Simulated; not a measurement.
Run report: OsRu, single-point calculation

The run: single-point calculation of OsRu (2 atoms in the cell). Method and program: DFT LDA, scalar-relativistic, plane waves, PAW, no spin polarisation.

The structure derives from a Materials Project entry. Figures and captions count atoms from 1; the log counts them from 0 in places.

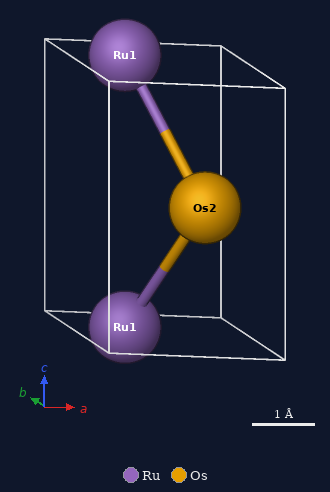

The structure (ball-and-stick view of the cell of the calculation, seen slightly off an axis; atoms are numbered from 1 in the order of the input). Near neighbours in the crystal (not all of them lie inside the picture): Ru has 6 Os at 2.83 Å and 6 Ru at 2.90 Å; Os has 6 Os at 2.90 Å and 6 Ru at 2.83 Å.

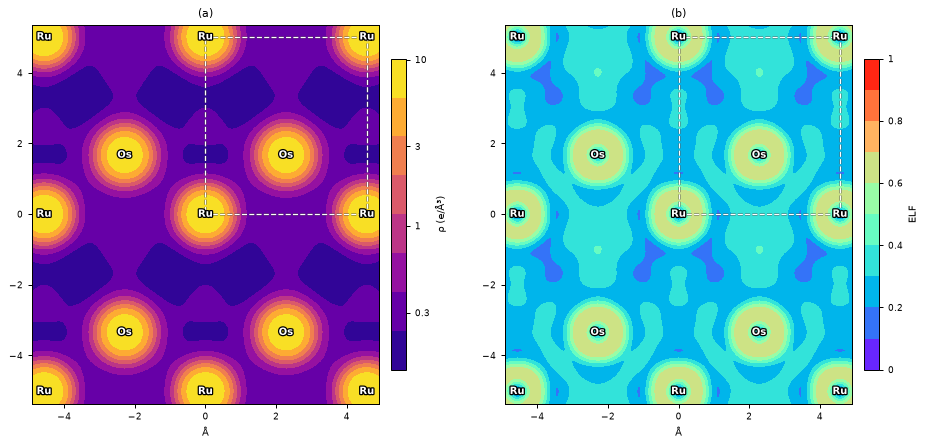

(a) valence electron density; (b) electron localisation function on the (110) plane of the conventional cell. The section cuts through Ru and Os sites. Os–Ru (2.83 Å): ρ is about 0.35 e/Å³ halfway; the ELF is about 0.40 at the midpoint (metallic bonding. Away from the nuclei the density in this plane falls to 0.14 e/Å³ at its lowest. The strong features right at Ru and Os lie inside the PAW spheres (semicore, d or f shells) and say nothing about bonding. In a PAW calculation such maps are meaningful between the atoms, not at the nuclei.

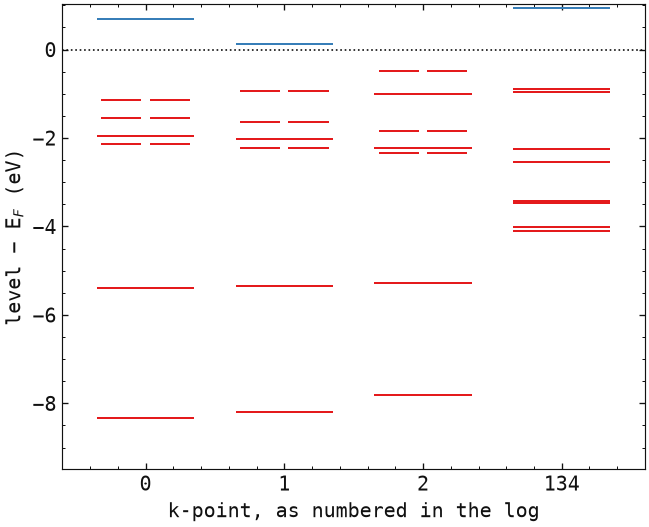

Kohn–Sham levels near the Fermi level (dotted) at the few k-points that the log prints; levels within 0.02 eV of each other stand side by side. The system is metallic on the full mesh.

These pictures come from the run below.

**The input**
```yaml
crystal:
  lattice:
    - [2.8978810327, 0.0, 0.0]
    - [-1.4489405164, 2.5096385915, 0.0]
    - [0.0, 0.0, 4.569771962]
  atoms:
    - { symbol: Ru, position: [0.33333333, 0.66666667, 0.0] }
    - { symbol: Os, position: [0.66666667, 0.33333333, 0.5] }
basis:
  ecutwfc: 500
  fft_grid_basis: typed
kpoints:
  mp_grid: { grid: [15, 15, 8] }
hamiltonian:
  xc: lda
  pseudopotentials: { kind: paw }
scf:
  occupations: { method: gaussian, width: 0.05 }
output:
  forces: true
  stress: true
  eigenvalues: true
  bader: true
  write_density: true
  volumetric_format: npy
  elf: true
```

Run as:
```bash
dft run input.yaml --threads 1 --pin off --max-ram 2560MiB --backend cpu --events-out ev --progress --plain --runs-dir out
```

**What the program printed**
```
Engine: dft, aarch64-unknown-linux-gnu
Pseudopotentials: kind: paw
Pseudopotential: Ru, paw, valence charge 16, recommended cutoff 420 eV (normal), Ru.paw
Pseudopotential: Os, paw, valence charge 16, recommended cutoff 420 eV (normal), Os.paw
Functional definition: SPW92
  exchange = slater_x
  correlation = pw_c
Crystal: 2 atoms, lattice volume = 33.234 Å³
Basis set: ecut = 500 eV, 845 PW (Γ)
Bands: 20, of which v1, the nominal top of the filled ones, is band 16 counted from 1 (15 counted from 0)
Symmetry: 12 space group operations
Space group: P-6m2 (ITA 187), of the structure as read, at distance tolerance 3.2e-5 Å
k-points: 135 of 1800 (time reversal used)
Non-local potential: Ru, projectors of the file, l = 0: 3, l = 1: 2, l = 2: 2, l = 3: 1
Non-local potential: Os, projectors of the file, l = 0: 3, l = 1: 2, l = 2: 2, l = 3: 1
PAW form: soft (Blöchl's): semilocal exchange-correlation on the pseudo side does not see the compensation charge
PAW frozen core: Ru, regenerated for the run's functional, and the local potential with it (the file was generated under x = pbe(κ = 0.804, μ = 0.2195149727645171), c = pbe(β = 0.06672455060314922))
PAW frozen core: Os, regenerated for the run's functional, and the local potential with it (the file was generated under x = pbe(κ = 0.804, μ = 0.2195149727645171), c = pbe(β = 0.06672455060314922))
PAW one-centre angular grid: Ru, 590 points (default); XC on 64 Gauss nodes
PAW one-centre angular grid: Os, 590 points (default); XC on 64 Gauss nodes
Initial density: superposition of atomic densities (neutral atoms: chi_scale 0, normalization atom), corrected by the library's trained network
Initial wavefunctions: pseudopotential atomic-orbital guess
Functional: x = slater, c = lda
SCF iter   1: F=—  HF=-16875.524639 eV  |F-HF|=—  |Δ(HF+E_count)|=         —  Δρ=1.70e-2  dr2=1.68e-1  ethr=1.77e-3  ⟨swp⟩=4.2  Hψ=10533  notcnv=0
preconditioner: auto → none  [metal: Δε(μ)=0.010 eV  Ē_g=4.951 eV  σ=0.050 eV  W_gap=0.11  n_scr=8 (ndim 8)  ℏωp=25.8 eV  f_vac=0.000  D(μ)=2.03/eV (n_scr^D=22)  sad-step TF]
SCF iter   2: F=—  HF=-16875.519174 eV  |F-HF|=—  |Δ(HF+E_count)|=   5.46e-3  Δρ=1.11e-2  dr2=8.66e-2  ethr=5.25e-4  ⟨swp⟩=1.2  Hψ=3811  notcnv=0
SCF iter   3: F=—  HF=-16875.512932 eV  |F-HF|=—  |Δ(HF+E_count)|=   6.24e-3  Δρ=2.37e-3  dr2=2.37e-3  ethr=2.71e-4  ⟨swp⟩=1.2  Hψ=2706  notcnv=0  defer=1
SCF iter   4: F=—  HF=-16875.512678 eV  |F-HF|=—  |Δ(HF+E_count)|=   2.54e-4  Δρ=6.55e-4  dr2=5.00e-5  ethr=7.42e-6  ⟨swp⟩=2.0  Hψ=3654  notcnv=0  defer=1
SCF iter   5: F=—  HF=-16875.512706 eV  |F-HF|=—  |Δ(HF+E_count)|=   2.83e-5  Δρ=1.11e-4  dr2=2.33e-6  ethr=1.56e-7  ⟨swp⟩=2.1  Hψ=4525  notcnv=0  defer=2
SCF iter   6: F=-16875.512706 eV  HF=-16875.512706 eV  |F-HF|=3.02e-8  |Δ(HF+E_count)|=   6.73e-8  Δρ=2.21e-5  dr2=6.49e-8  ethr=3.13e-10  ⟨swp⟩=3.9  Hψ=12874  notcnv=0
SCF 1 converged in 6 iterations: F = -16875.512706 eV  dr2 = 6.49e-8
  greatest PAW one-centre occupation: 1.000 electrons in one spin orbital (limit 2), on the Os atom at site 1 (counted from 0), in its partial waves of l = 0
SCF converged after 6 iterations
Free energy (F): -16875.512706 eV
Harris-Foulkes:  -16875.512706 eV  (|F-HF|=3.02e-8)
Internal energy: -16875.510011 eV  (E = F + TS)
E sigma→0 (E₀):  -16875.511359 eV
Entropy (-TS):   -0.002695 eV (-1.347 meV/atom)
Fermi energy:    19.290953 eV
--- Per-component energies (eV) ---
  E_band       = -275.413539
  E_kinetic    = 1062.982056
  E_local      = -2430.624884  (includes V_loc(G=0)·N_el)
  E_nonlocal   = 351.747452
  E_hartree    = 847.017118
  E_xc         = -448.756314
  E_vxc        = -515.144122  (∫ρ·V_xc dr)
  E_paw        = -12087.390022  (= ΣΔE_a)
  E_vpaw       = -438.406341  (= ΣTr[D̂ρ^β])
  E_aug_tail   = -0.000090  (compensation charges beyond the density's cutoff)
  E_ewald      = -4171.419746
  E_core_change = 0.934419  (= ΣΔE_core)
  E_smearing   = -0.002695  (= −TS)
  E_closure    = 0.000000  (closes the sum)
  Σ components = -16875.512706   (vs F -16875.512706, Δ=0.00e0)
--- Forces (eV/Å), atoms counted from 1 ---
  atom   1  Ru    -0.00000000     0.00000000    -0.00000000
  atom   2  Os     0.00000000    -0.00000000     0.00000000
  max |Σ_I F_I| component: 3.70e-17 eV/Å
--- Stress (GPa, compression-positive) ---
      -51.273559       0.000000       0.000000
       -0.000000     -51.273559       0.000000
        0.000000       0.000000     -53.755473
  P = ⅓ Tr σ = -52.1009 GPa (-521.009 kbar)
--- Band table (eV; the first three rows and the last of 135) ---
  k-point 0: bands = ["-67.0289", "-53.3957", "-26.3633", "-26.1098", "-26.1098", "-23.4033", "-23.1738", "-23.1738", "10.9496", "13.9020", "17.1633", "17.1633", "17.3372", "17.7397", "17.7397", "18.1477", "18.1477", "19.9832", "20.4037", "20.4037"]
  k-point 1: bands = ["-67.0289", "-53.3958", "-26.3593", "-26.1097", "-26.1097", "-23.4089", "-23.1739", "-23.1739", "11.0874", "13.9353", "17.0745", "17.0745", "17.2629", "17.6554", "17.6554", "18.3500", "18.3500", "19.4257", "20.4073", "20.4073"]
  k-point 2: bands = ["-67.0289", "-53.3958", "-26.3494", "-26.1094", "-26.1094", "-23.4227", "-23.1742", "-23.1742", "11.4690", "14.0042", "16.9509", "16.9509", "17.0726", "17.4515", "17.4515", "18.2940", "18.7940", "18.7940", "20.3676", "20.3676"]
  k-point 134: bands = ["-67.0007", "-53.3468", "-26.3980", "-26.3862", "-26.2866", "-23.4306", "-23.4196", "-23.3709", "15.1923", "15.2679", "15.8137", "15.8716", "16.7421", "17.0466", "18.3254", "18.3961", "20.2314", "20.4917", "25.8573", "26.1805"]
--- Bader charges: 2 sites ---
  site symbol  charge [e]  shift [e]
     0     Ru      0.0723     0.0000
     1     Os     -0.0723     0.0000
  estimated error of the sums over rays = 2.8e-4 e
```

**Summary**

- outcome: converged
- space group (tolerance 0.01 Å): P-6m2 (187)
- electrons treated: 32
- free energy: −16875.5127 eV
- Fermi energy: 19.291 eV
- gap on the k-point mesh: none (metallic)
- pressure: −52.10 GPa
- largest force (length of the vector): under 0.001 eV/Å
- hardware: 1 thread of Arm Neoverse N1, 98 GiB of memory available, shared host
- wall time: 33 s
- peak memory: 0.4 GiB

**Notes**

Spin–orbit coupling is left out, which matters for Os. The cell is under a tension of 52 GPa at this level, so it is not at its equilibrium volume.
